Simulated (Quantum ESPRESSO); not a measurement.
# NiI2: energy over the lowest, no spin polarisation against volume, fitted and tested on a withheld row

System: NiI2, 1 Ni and 2 I in the cell, space group R-3m. From the study “NiI2: orders under volume”.

Method: PBE with U = 6 eV on Ni d; plane waves with GBRV 1.5 PBE potentials (Quantum ESPRESSO 7.5). Settings shared by all rows: cutoff 544.23 eV, fermi-dirac occupations, smearing width 0.05 eV.

Results; the value marked ? is withheld:

```csv
volume (factor),"energy over the lowest, no spin polarisation (meV an atom)"
0.92,499.63
0.96,477.85
1,471.05
1.04,?
1.08,489.70
```

Q: Fit the rows given and predict the energy over the lowest, no spin polarisation at volume = 1.04 factor.

**Law.** Energy against volume follows the Birch–Murnaghan form, which is a polynomial in the Eulerian strain: second order (which fixes B′ at 4), a parabola in t = (V/1)^(−2/3) − 1. In symbols, E = c0 + c1 t + c2 t², with energy over the lowest, no spin polarisation in meV an atom.

**Fit.** Least squares on 4 rows gives c0 = 470.894, c1 = 33.1685 and c2 = 8193.62.

```csv
volume (factor),t,computed,fit,computed − fit
0.92,0.057162,499.63,499.562,0.068
0.96,0.027588,477.85,478.045,-0.195
1,0,471.05,470.894,0.156
1.08,-0.050013,489.70,489.730,-0.030
```

The slope vanishes at t = -0.002024, so the minimum lies at V = 1 × (1 + t)^(−3/2) = 1.003. That is the minimum of this magnetic state alone.

Shape and fractional positions are held, so this modulus can lie above that of a cell free to relax.

**Prediction.** At volume = 1.04 factor, t = -0.025808, so the law predicts 475.495 meV an atom. The computed value is 475.77 meV an atom, 0.275 above the prediction. The row lies between fitted rows, so this is an interpolation.

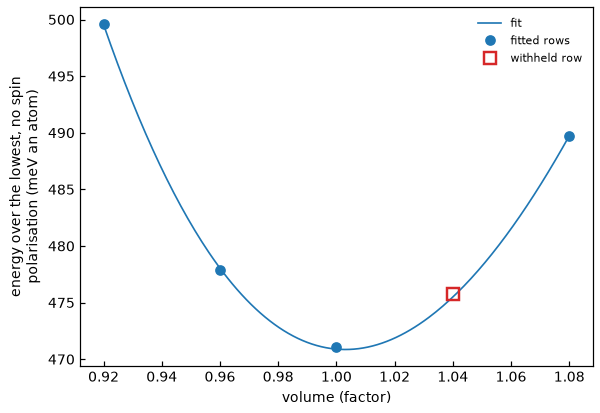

The rows, the fitted law and the withheld row.

Wall times in the study that this comes from, which may hold more runs than are used here (Quantum ESPRESSO's pw.x, SCF, NiI2, cutoff 544.2 eV), all on 4 MPI ranks of Arm Neoverse V1, shared host:

| level | atoms | k-mesh | runs | wall time |
| --- | --- | --- | --- | --- |
| PBE+U, spin-polarised | 3 | 6×6×6 | 5 | 1.7 to 2.2 min each |
| PBE+U, spin-polarised | 6 | 6×6×3 | 5 | 8.2 to 11 min each |
| PBE+U | 3 | 6×6×6 | 5 | 42 to 49 s each |

[Logs and program files are shortened in this print: banners, set-up blocks, solver, clock and traceback lines can be left out without a mark of their own.]

[Logs are printed without paths, hosts, clocks, repeated set-up lines and the standing remarks that a program may print on its own settings, such as how far it seeks lower states.]

[Hosts, paths, dates, database ids (printed as entryN), source tags and the programs' standing remarks are cut or masked in the printed files.]

[Where a cell is said to come from a database of computed structures, the database is the Materials Project.]
